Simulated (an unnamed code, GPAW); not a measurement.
# Optical response of a layer of Ga2SeS (model structure)

A sheet has no bulk dielectric constant, so the results for Ga2SeS (model structure) are given per area. The structure is a model built here, which may or may not match a known phase. The cell is first relaxed with the unnamed code.

Program: GPAW 26.7.0. Level of theory: DFT, LDA, plane-wave PAW (GPAW data sets), scalar-relativistic, RPA, optical limit. Results are calculated unless marked as measured.

### 1. The structure

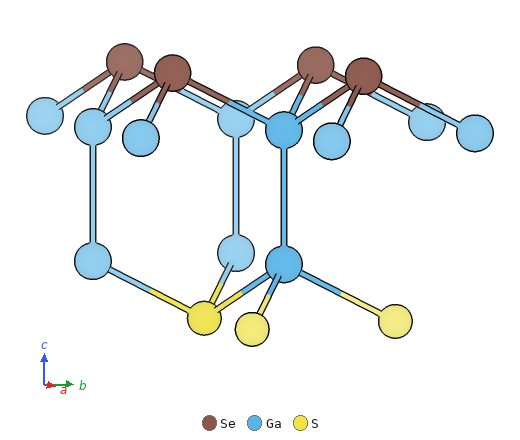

The cell as given, from the side, with the c axis up (selenium brown, gallium blue, sulfur yellow). Some periodic images of atoms are drawn too.

The cell holds 4 atoms: 1 Se, 2 Ga and 1 S. Its edges and angles: a = 3.711 Å, b = 3.711 Å, c = 33.206 Å, α = 90.0°, β = 90.0°, γ = 60.0°. The S of the upper face replaced by Se in a single layer of GaS. Vacuum lies along c. The height across the vacuum is the one that the program set for its solve, not the one typed.

As a file:

```cif
data_structure
_symmetry_space_group_name_H-M 'P 1'
_symmetry_Int_Tables_number 1
_cell_length_a 3.7108
_cell_length_b 3.7108
_cell_length_c 33.2064
_cell_angle_alpha 90.000
_cell_angle_beta 90.000
_cell_angle_gamma 60.000
_cell_volume 395.99
loop_
_atom_site_label
_atom_site_type_symbol
_atom_site_fract_x
_atom_site_fract_y
_atom_site_fract_z
_atom_site_occupancy
Se1 Se 0.00000 0.00000 0.38051 1
Ga2 Ga 0.66667 0.66667 0.34747 1
Ga3 Ga 0.66667 0.66667 0.27192 1
S4 S 0.33333 0.33333 0.23887 1
```

### 2. Relaxation

The structure was built or cut out here, so it is relaxed before any spectrum is computed.

This step: DFT, LDA, plane-wave PAW, default files, scalar-relativistic, relaxation (unnamed code).

File input.yaml:

```yaml
crystal:
  lattice:
    - [3.7108056384, -5.8e-09, 0.0]
    - [1.8554028242, 3.2136519485, 0.0]
    - [0.0, 0.0, 20.56739631]
  atoms:
    - { symbol: Se, position: [0.0, 0.0, 0.61433657] }
    - { symbol: Ga, position: [0.6666666667, 0.6666666667, 0.56098839] }
    - { symbol: Ga, position: [0.6666666667, 0.6666666667, 0.43901161] }
    - { symbol: S, position: [0.3333333333, 0.3333333333, 0.38566343] }
  periodic: [true, true, false]
kpoints:
  mp_grid: { grid: [7, 7, 1] }
scf:
  occupations: { method: fermi_dirac, width: 0.05 }
hamiltonian:
  xc: lda
output:
  forces: true
  stress: true
relax:
  f_tol: 0.02
  max_steps: 50
  cell: {}
```

Started as:

```sh
dft run input.yaml --threads 1 --pin off --max-ram 4096MiB --backend cpu --events-out ev --progress --plain --runs-dir out
```

Numbers of over 12 decimals in the logs are rounded to 6 here.

Log:

```text
Warning: crystal.periodic: the lattice vector that does not repeat stood 0.000° off the slab's normal, 20.567 Å along it as the deck builds it. The run solves the slab on a vector along the normal, 33.206 Å long, with every atom where it was (on the deck's vector they left 15.86 Å outside them, and the widest stretch free of ions among them is 2.51 Å). A fractional position that the run reports is one of the run's ce [...]
crystal.periodic: the lattice vector that does not repeat stood 0.000° off the slab's normal, 20.567 Å along it as the deck builds it. The run solves the slab on a vector along the normal, 33.206 Å long, with every atom where it was (on the deck's vector they left 15.86 Å outside them, and the widest stretch free of ions among them is 2.51 Å). A fractional position that the run reports is one of the run's cell, which [...]
Engine: dft, aarch64-unknown-linux-gnu
Pseudopotentials: kind: paw
Pseudopotential: Se, paw, valence charge 16, recommended cutoff 420 eV (normal), Se.paw
Pseudopotential: Ga, paw, valence charge 13, recommended cutoff 420 eV (normal), Ga.paw
Pseudopotential: S, paw, valence charge 6, recommended cutoff 420 eV (normal), S.paw
Functional definition: SPW92
  exchange = slater_x
  correlation = pw_c
Crystal: 4 atoms, lattice volume = 395.994 Å³
Basis set: ecut = 420 eV, 7803 PW (Γ)
Bands: 29, of which v1, the nominal top of the filled ones, is band 24 counted from 1 (23 counted from 0)
Symmetry: 6 space group operations
Space group: P3m1 (ITA 156), of the structure as read, at distance tolerance 7.3e-5 Å
k-points: 8 of 49 (time reversal used)
Non-local potential: Se, projectors of the file, l = 0: 2, l = 1: 2, l = 2: 3, l = 3: 1
Non-local potential: Ga, projectors of the file, l = 0: 2, l = 1: 2, l = 2: 3, l = 3: 1
Non-local potential: S, projectors of the file, l = 0: 2, l = 1: 2, l = 2: 2
PAW form: soft (Blöchl's): semilocal exchange-correlation on the pseudo side does not see the compensation charge
PAW frozen core: Se, regenerated for the run's functional, and the local potential with it (the file was generated under x = pbe(κ = 0.804, μ = 0.219515), c = pbe(β = 0.066725))
PAW frozen core: Ga, regenerated for the run's functional, and the local potential with it (the file was generated under x = pbe(κ = 0.804, μ = 0.219515), c = pbe(β = 0.066725))
PAW frozen core: S, regenerated for the run's functional, and the local potential with it (the file was generated under x = pbe(κ = 0.804, μ = 0.219515), c = pbe(β = 0.066725))
PAW one-centre angular grid: Se, 590 points (default); XC on 64 Gauss nodes
PAW one-centre angular grid: Ga, 590 points (default); XC on 64 Gauss nodes
PAW one-centre angular grid: S, 110 points (default); XC on 64 Gauss nodes
Initial density: superposition of atomic densities (neutral atoms: chi_scale 0, normalization atom), corrected by the library's trained network
Initial wavefunctions: pseudopotential atomic-orbital guess
Functional: x = slater, c = lda
SCF iter   1: F=—  HF=-13668.851684 eV  |F-HF|=—  |Δ(HF+E_count)|=         —  Δρ=3.07e-3  dr2=5.65e-2  ethr=1.77e-3  ⟨swp⟩=11.2  Hψ=1427  notcnv=0
preconditioner: auto → Resta (q_TF=auto, 1.919 Å⁻¹)  ε∞=1.7  [insulator: Δε(μ)=1.714 eV  Ē_g=14.259 eV  σ=0.050 eV  W_gap=1.00  n_scr=20 (ndim 8)  ℏωp=11.5 eV  f_vac=0.749  D(μ)=0.00/eV (n_scr^D=0)  ε∞_Penn≈1.7  vacuum switching on, ρ_ref=1.5e-2 e/Å³]
SCF iter   2: F=—  HF=-13668.843985 eV  |F-HF|=—  |Δ(HF+E_count)|=   7.70e-3  Δρ=1.48e-3  dr2=2.18e-2  ethr=1.18e-4  ⟨swp⟩=4.1  Hψ=526  notcnv=0  defer=6
SCF iter   3: F=—  HF=-13668.840857 eV  |F-HF|=—  |Δ(HF+E_count)|=   3.13e-3  Δρ=8.52e-4  dr2=5.57e-3  ethr=4.55e-5  ⟨swp⟩=2.4  Hψ=319  notcnv=0  defer=6
SCF iter   4: F=—  HF=-13668.841219 eV  |F-HF|=—  |Δ(HF+E_count)|=   3.62e-4  Δρ=6.02e-4  dr2=8.21e-3  ethr=1.16e-5  ⟨swp⟩=3.0  Hψ=330  notcnv=0  defer=6
SCF iter   5: F=—  HF=-13668.840397 eV  |F-HF|=—  |Δ(HF+E_count)|=   8.22e-4  Δρ=1.94e-4  dr2=3.27e-4  ethr=1.16e-5  ⟨swp⟩=1.8  Hψ=267  notcnv=0  defer=6
SCF iter   6: F=—  HF=-13668.840380 eV  |F-HF|=—  |Δ(HF+E_count)|=   1.76e-5  Δρ=4.78e-5  dr2=1.16e-5  ethr=6.80e-7  ⟨swp⟩=2.5  Hψ=395  notcnv=0  defer=6
SCF iter   7: F=—  HF=-13668.840377 eV  |F-HF|=—  |Δ(HF+E_count)|=   3.02e-6  Δρ=8.45e-6  dr2=2.91e-7  ethr=2.41e-8  ⟨swp⟩=3.5  Hψ=461  notcnv=0  defer=6
SCF iter   8: F=-13668.840377 eV  HF=-13668.840377 eV  |F-HF|=5.57e-9  |Δ(HF+E_count)|=   5.76e-8  Δρ=3.50e-6  dr2=3.96e-8  ethr=2.08e-10  ⟨swp⟩=6.2  Hψ=1145  notcnv=0
SCF 1 converged in 8 iterations: F = -13668.840377 eV  dr2 = 3.96e-8
  greatest PAW one-centre occupation: 1.000 electrons in one spin orbital (limit 2), on the Se atom at site 0 (counted from 0), in its partial waves of l = 2
relax step   1: F+E_penalty+E_count = -13668.84037659 eV  Δ(F+E_penalty+E_count) = +0.000e0 eV  max|allowed force component| = 1.126e0 eV/Å  Δτ_max = 0.0000 Å  P = -2.340 N/m  Ω = 395.994 Å³  fix = [c, alpha, beta]  reactions: c -0.000 N/m  (8 SCF iters, dr2 threshold 1.00e-7 eV, accepted)
Crystal: 4 atoms, lattice volume = 385.158 Å³
Basis set: ecut = 420 eV, 7455 PW (Γ)
Initial density: handed on by an earlier stage of this run
Initial wavefunctions: those handed on with the density
iter 1 solved again at ethr=2.01e-4 eV; its pass at ethr=3.10e-3 eV (dr2=9.66e-2 eV) is discarded
SCF iter   1: F=—  HF=-13668.980226 eV  |F-HF|=—  |Δ(HF+E_count)|=         —  Δρ=2.77e-3  dr2=9.73e-2  ethr=2.01e-4  ⟨swp⟩=2.1  Hψ=1572  notcnv=0
preconditioner: auto → Resta (q_TF=auto, 1.928 Å⁻¹)  ε∞=1.7  [insulator: Δε(μ)=2.091 eV  Ē_g=14.383 eV  σ=0.050 eV  W_gap=1.00  n_scr=20 (ndim 8)  ℏωp=11.7 eV  f_vac=0.750  D(μ)=0.00/eV (n_scr^D=0)  ε∞_Penn≈1.7  vacuum switching on, ρ_ref=1.5e-2 e/Å³]
SCF iter   2: F=—  HF=-13668.990052 eV  |F-HF|=—  |Δ(HF+E_count)|=   9.83e-3  Δρ=2.70e-3  dr2=2.17e-1  ethr=2.01e-4  ⟨swp⟩=5.6  Hψ=574  notcnv=0  defer=4
SCF iter   3: F=—  HF=-13668.965732 eV  |F-HF|=—  |Δ(HF+E_count)|=   2.43e-2  Δρ=1.49e-3  dr2=6.24e-3  ethr=2.01e-4  ⟨swp⟩=4.2  Hψ=431  notcnv=0  defer=6
SCF iter   4: F=—  HF=-13668.964511 eV  |F-HF|=—  |Δ(HF+E_count)|=   1.22e-3  Δρ=4.52e-4  dr2=1.38e-3  ethr=1.30e-5  ⟨swp⟩=2.9  Hψ=428  notcnv=0  defer=6
SCF iter   5: F=—  HF=-13668.964280 eV  |F-HF|=—  |Δ(HF+E_count)|=   2.31e-4  Δρ=1.17e-4  dr2=4.02e-5  ethr=2.88e-6  ⟨swp⟩=2.4  Hψ=310  notcnv=0  defer=6
SCF iter   6: F=—  HF=-13668.964280 eV  |F-HF|=—  |Δ(HF+E_count)|=   2.72e-7  Δρ=3.57e-5  dr2=8.42e-6  ethr=8.38e-8  ⟨swp⟩=2.9  Hψ=420  notcnv=0  defer=6
SCF iter   7: F=—  HF=-13668.964278 eV  |F-HF|=—  |Δ(HF+E_count)|=   1.49e-6  Δρ=1.58e-5  dr2=6.46e-7  ethr=1.75e-8  ⟨swp⟩=3.4  Hψ=444  notcnv=0  defer=6
SCF iter   8: F=-13668.964278 eV  HF=-13668.964278 eV  |F-HF|=9.84e-8  |Δ(HF+E_count)|=   1.22e-8  Δρ=3.81e-6  dr2=4.12e-8  ethr=8.33e-10  ⟨swp⟩=6.1  Hψ=1119  notcnv=0
SCF 2 converged in 8 iterations: F = -13668.964278 eV  dr2 = 4.12e-8
relax step   2: F+E_penalty+E_count = -13668.96427834 eV  Δ(F+E_penalty+E_count) = -1.239e-1 eV  max|allowed force component| = 1.677e-1 eV/Å  Δτ_max = 0.0987 Å  P = -1.128 N/m  Ω = 385.158 Å³  energy of the carried Pulay correction = +4.335e-4 eV  fix = [c, alpha, beta]  reactions: c -0.000 N/m  (8 SCF iters, dr2 threshold 4.00e-7 eV, accepted)
Crystal: 4 atoms, lattice volume = 380.713 Å³
Basis set: ecut = 420 eV, 7335 PW (Γ)
iter 1 solved again at ethr=1.66e-6 eV; its pass at ethr=3.10e-3 eV (dr2=7.99e-4 eV) is discarded
SCF iter   1: F=—  HF=-13668.970894 eV  |F-HF|=—  |Δ(HF+E_count)|=         —  Δρ=2.80e-4  dr2=6.65e-4  ethr=1.66e-6  ⟨swp⟩=3.1  Hψ=1564  notcnv=0
preconditioner: auto → Resta (q_TF=auto, 1.932 Å⁻¹)  ε∞=1.7  [insulator: Δε(μ)=2.161 eV  Ē_g=14.436 eV  σ=0.050 eV  W_gap=1.00  n_scr=20 (ndim 8)  ℏωp=11.7 eV  f_vac=0.750  D(μ)=0.00/eV (n_scr^D=0)  ε∞_Penn≈1.7  vacuum switching on, ρ_ref=1.5e-2 e/Å³]
SCF iter   2: F=—  HF=-13668.970731 eV  |F-HF|=—  |Δ(HF+E_count)|=   1.63e-4  Δρ=1.38e-4  dr2=1.91e-4  ethr=1.38e-6  ⟨swp⟩=2.1  Hψ=289  notcnv=0
SCF iter   3: F=—  HF=-13668.970720 eV  |F-HF|=—  |Δ(HF+E_count)|=   1.06e-5  Δρ=9.29e-5  dr2=2.33e-4  ethr=3.97e-7  ⟨swp⟩=2.5  Hψ=320  notcnv=0
SCF iter   4: F=—  HF=-13668.970694 eV  |F-HF|=—  |Δ(HF+E_count)|=   2.56e-5  Δρ=4.20e-5  dr2=2.60e-5  ethr=3.97e-7  ⟨swp⟩=2.0  Hψ=261  notcnv=0
SCF iter   5: F=—  HF=-13668.970692 eV  |F-HF|=—  |Δ(HF+E_count)|=   2.78e-6  Δρ=1.84e-5  dr2=1.19e-6  ethr=5.42e-8  ⟨swp⟩=2.5  Hψ=293  notcnv=0
SCF iter   6: F=-13668.970692 eV  HF=-13668.970692 eV  |F-HF|=1.07e-9  |Δ(HF+E_count)|=   1.39e-7  Δρ=5.75e-6  dr2=6.89e-8  ethr=8.33e-10  ⟨swp⟩=6.9  Hψ=1125  notcnv=0
SCF 3 converged in 6 iterations: F = -13668.970692 eV  dr2 = 6.89e-8
relax step   3: F+E_penalty+E_count = -13668.97069186 eV  Δ(F+E_penalty+E_count) = -6.414e-3 eV  max|allowed force component| = 7.726e-2 eV/Å  Δτ_max = 0.0028 Å  P = -0.296 N/m  Ω = 380.713 Å³  energy of the carried Pulay correction = +6.148e-4 eV  fix = [c, alpha, beta]  reactions: c -0.000 N/m  (6 SCF iters, dr2 threshold 4.00e-7 eV, accepted)
[...]
relax step   4: F+E_penalty+E_count = -13668.97137985 eV  Δ(F+E_penalty+E_count) = -6.880e-4 eV  max|allowed force component| = 3.931e-3 eV/Å  Δτ_max = 0.0055 Å  P = +0.013 N/m  Ω = 378.851 Å³  energy of the carried Pulay correction = +6.914e-4 eV  fix = [c, alpha, beta]  reactions: c +0.000 N/m  (5 SCF iters, dr2 threshold 3.73e-7 eV, accepted)
Initial wavefunctions: pseudopotential atomic-orbital guess (no wavefunctions were taken with the density)
iter 1 solved again at ethr=2.04e-7 eV; its pass at ethr=3.10e-3 eV (dr2=9.79e-5 eV) is discarded
SCF iter   1: F=—  HF=-13668.970693 eV  |F-HF|=—  |Δ(HF+E_count)|=         —  Δρ=2.29e-5  dr2=7.05e-7  ethr=2.04e-7  ⟨swp⟩=5.1  Hψ=2356  notcnv=0
preconditioner: auto → Resta (q_TF=auto, 1.934 Å⁻¹)  ε∞=1.7  [insulator: Δε(μ)=2.219 eV  Ē_g=14.448 eV  σ=0.050 eV  W_gap=1.00  n_scr=20 (ndim 8)  ℏωp=11.8 eV  f_vac=0.750  D(μ)=0.00/eV (n_scr^D=0)  ε∞_Penn≈1.7  vacuum switching on, ρ_ref=1.5e-2 e/Å³]
SCF iter   2: F=—  HF=-13668.970683 eV  |F-HF|=—  |Δ(HF+E_count)|=   9.13e-6  Δρ=1.60e-5  dr2=4.86e-7  ethr=1.47e-9  ⟨swp⟩=3.5  Hψ=587  notcnv=0
SCF iter   3: F=—  HF=-13668.970684 eV  |F-HF|=—  |Δ(HF+E_count)|=   8.15e-8  Δρ=5.03e-6  dr2=6.30e-7  ethr=1.01e-9  ⟨swp⟩=2.0  Hψ=384  notcnv=0
SCF iter   4: F=—  HF=-13668.970684 eV  |F-HF|=—  |Δ(HF+E_count)|=   6.34e-8  Δρ=2.96e-6  dr2=3.00e-7  ethr=1.01e-9  ⟨swp⟩=3.6  Hψ=417  notcnv=0
SCF iter   5: F=—  HF=-13668.970683 eV  |F-HF|=—  |Δ(HF+E_count)|=   3.40e-8  Δρ=9.62e-7  dr2=9.74e-9  ethr=6.25e-10  ⟨swp⟩=1.9  Hψ=255  notcnv=0
SCF iter   6: F=—  HF=-13668.970683 eV  |F-HF|=—  |Δ(HF+E_count)|=   1.76e-9  Δρ=3.63e-7  dr2=4.64e-10  ethr=2.03e-11  ⟨swp⟩=3.0  Hψ=408  notcnv=0
SCF iter   7: F=—  HF=-13668.970683 eV  |F-HF|=—  |Δ(HF+E_count)|=  1.13e-10  Δρ=1.17e-7  dr2=3.90e-11  ethr=1.00e-12  ⟨swp⟩=3.0  Hψ=461  notcnv=0
SCF iter   8: F=-13668.970683 eV  HF=-13668.970683 eV  |F-HF|=4.91e-11  |Δ(HF+E_count)|=  4.00e-11  Δρ=4.57e-8  dr2=5.01e-12  ethr=1.00e-12  ⟨swp⟩=8.6  Hψ=1510  notcnv=0
SCF 5 converged in 8 iterations: F = -13668.970683 eV  dr2 = 5.01e-12
relax step   5: F+E_penalty+E_count = -13668.97068348 eV  Δ(F+E_penalty+E_count) = +6.964e-4 eV  max|allowed force component| = 4.077e-3 eV/Å  Δτ_max = 0.0000 Å  P = +0.012 N/m  Ω = 378.851 Å³  fix = [c, alpha, beta]  reactions: c +0.000 N/m  stress off target by 1.21e-2 N/m on what of the cell is left free  SCF on the basis re-selected at this cell (its energy is not comparable with the rows above)  (8 SCF iters)
basis re-selected at this cell: Δ(F+E_penalty+E_count) = +6.964e-4 eV, ΔP = -0.001 N/m vs the last step (what re-selecting the basis moved, of the pressure what is left beyond the Pulay correction that the steps carried, after the strain that the cell walked since its last selection, with what the two solves' SCF thresholds leave and, on support functions, any second-order correction that the steps lacked; it is no m [...]
SCF converged after 8 iterations
Free energy (F): -13668.970683 eV
Harris-Foulkes:  -13668.970683 eV  (|F-HF|=4.91e-11)
Internal energy: -13668.970683 eV  (E = F + TS)
E sigma→0 (E₀):  -13668.970683 eV
Fermi energy:    -5.033491 eV
--- Per-component energies (eV) ---
  E_band       = -1143.966876
  E_kinetic    = 459.286724
  E_local      = -120582.047732  (includes V_loc(G=0)·N_el)
  E_nonlocal   = 293.722942
  E_hartree    = 59803.927216
  E_xc         = -337.712685
  E_vxc        = -303.702976  (∫ρ·V_xc dr)
  E_paw        = -6221.016619  (= ΣΔE_a)
  E_vpaw       = -619.079394  (= ΣTr[D̂ρ^β])
  E_aug_tail   = -0.000828  (compensation charges beyond the density's cutoff)
  E_ewald      = 52909.042779
  E_core_change = 5.827520  (= ΣΔE_core)
  E_smearing   = -0.000000  (= −TS)
  E_closure    = 0.000000  (closes the sum)
  Σ components = -13668.970683   (vs F -13668.970683, Δ=0.00e0)
--- Forces (eV/Å), atoms counted from 1 ---
  atom   1  Se    -0.00000000    -0.00000000     0.00146668
  atom   2  Ga    -0.00000000     0.00000000    -0.00379488
  atom   3  Ga    -0.00000000    -0.00000000     0.00042929
  atom   4  S      0.00000000     0.00000000     0.00302554
  max |Σ_I F_I| component: 1.13e-3 eV/Å
--- 2D stress c σ (N/m, compression-positive) ---
        0.012066       0.000000      -0.000000
        0.000000       0.012066      -0.000000
       -0.000000      -0.000000       0.000000
  P = ½ c Tr σ = 0.0121 N/m
--- Relaxed structure (4 steps of the walk, 4 accepted, 1 SCFs on fresh bases) ---
  F+E_penalty+E_count = -13668.97068348 eV   max|allowed force component| = 4.077e-3 eV/Å   (the final SCF, on the basis selected at the relaxed cell)
  cell:  # Å, volume = 378.8512 Å³
    - [3.629593, -5.660106195895766e-9, 0]
    - [1.814797, 3.143320, 0]
    - [0, 0, 33.206422]
  atoms:
    - { symbol: Se, position: [-2.7749803282085064e-17, 2.35604993060179e-18, 0.380621] }
    - { symbol: Ga, position: [0.666667, 0.666667, 0.344579] }
    - { symbol: Ga, position: [0.666667, 0.666667, 0.272320] }
    - { symbol: S, position: [0.333333, 0.333333, 0.241241] }
```

Run time: 33 s. Hardware: 1 thread of Arm Neoverse V2, shared host; peak memory 0.46 GiB.

With the open boundary the program solves in a cell lengthened to 33.2 Å along the normal; volumes below are of that cell.

The steps of the relaxation:

```csv
step,energy less that of the first step (eV),largest force component (eV/Å),volume (Å³)
1,0.0000,1.1264,395.99
2,-0.1239,0.1677,385.16
3,-0.1303,0.0773,380.71
4,-0.1310,0.0039,378.85
5*,-0.1303,0.0041,378.85
```

Relaxation steps marked * repeat the geometry before them on a plane-wave basis chosen anew for their cell, so energy and pressure can jump there.

The run keeps the 6 symmetry operations that it works with, so distortions that break them were not tested.

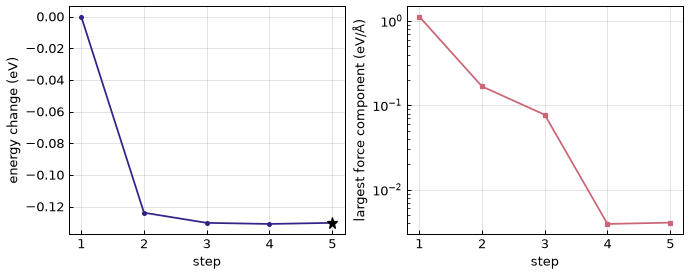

Energy and largest force along the relaxation. Stars mark steps on a basis chosen anew.

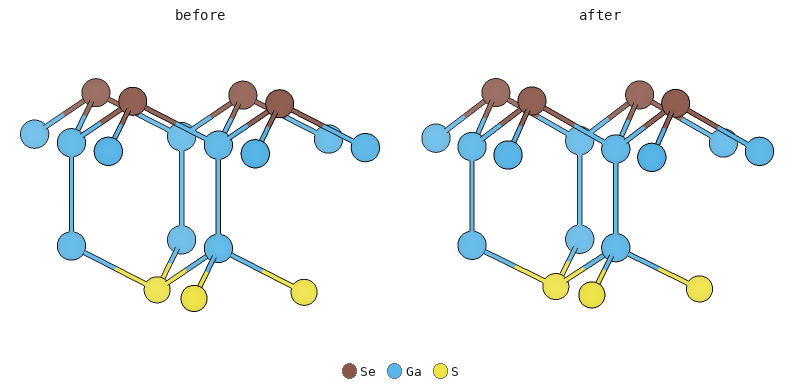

Before and after, at one scale.

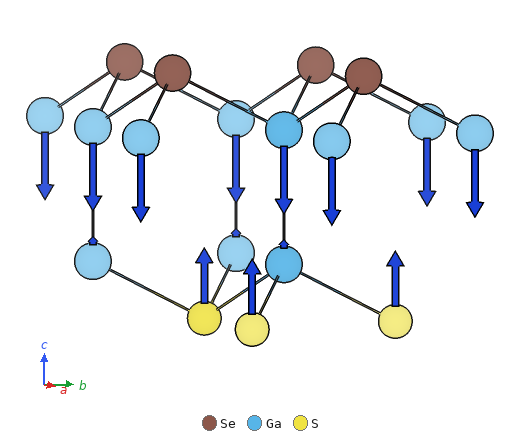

Displacements in the relaxation, exaggerated, measured against the changing cell; the longest in the cell stands for 0.10 Å. Some periodic images of atoms are drawn too.

| cell as run | before | after | change |
| --- | --- | --- | --- |
| a (Å) | 3.711 | 3.630 | -2.2 % |
| b (Å) | 3.711 | 3.630 | -2.2 % |

The atoms that moved most (Å, along periodic axes as changes of fractional coordinates times the final cell, across vacuum about the mean position):

```csv
atom,dx,dy,dz,length
Ga2,0.000,0.000,-0.096,0.096
S4,0.000,0.000,0.079,0.079
Ga3,0.000,0.000,0.013,0.013
```

Final coordinates:

```xyz
4
Lattice="3.6296 0.0000 0.0000 1.8148 3.1433 0.0000 0.0000 0.0000 33.2064" Properties=species:S:1:pos:R:3
Se    0.0000    0.0000   12.6390
Ga    3.6296    2.0955   11.4422
Ga    3.6296    2.0955    9.0428
S     1.8148    1.0478    8.0108
```

The relaxation ends with a largest force component of 0.0041 eV/Å.

(Part 1 of 2 ends here.)

[Machine, clock and banner lines and Python warnings are left out of the logs.]

[Logs are printed without paths, hosts, clocks, repeated set-up lines and the standing remarks that a program may print on its own settings, such as how far it seeks lower states.]

[Hosts, paths, dates, database ids (printed as entryN), source tags and the programs' standing remarks are cut or masked in the printed files.]
